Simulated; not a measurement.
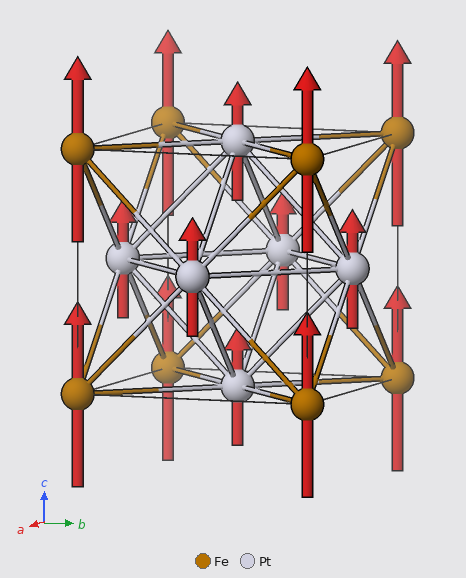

Structure drawing (ball-and-stick), viewed slightly off an axis. The lines enclose the simulation cell; boundary atoms appear with their images. Arrows are the site magnetic moments above 0.25 μB; longer means larger, and red and blue are up and down (without spin-orbit coupling the axis itself is arbitrary).

This is the state reached for FePt3. Run with DFT PBEsol, scalar-relativistic, plane waves, PAW and these settings: a 420 eV plane-wave basis, a 12×12×12 grid in reciprocal space, Gaussian smearing of 0.1 eV, collinear spins.

Question: What is the magnetic arrangement?

Answer: Ferromagnetic (within this cell). Site moments: 1 Fe +3.3 μB and 3 Pt +0.4 μB. The net spin moment of the whole cell is 4.3 μB.

Starting structure: a structure as deposited in the Crystallography Open Database. Relaxation method: unnamed code, DFT PBEsol, scalar-relativistic, plane waves, PAW.

Time and hardware: the PBEsol cell relaxation behind this (4 atoms in its input) took 50 s on 4 threads of Intel Xeon at 2.7 GHz, with a peak memory of 0.68 GiB. The host was shared with other jobs. The program was a development build.
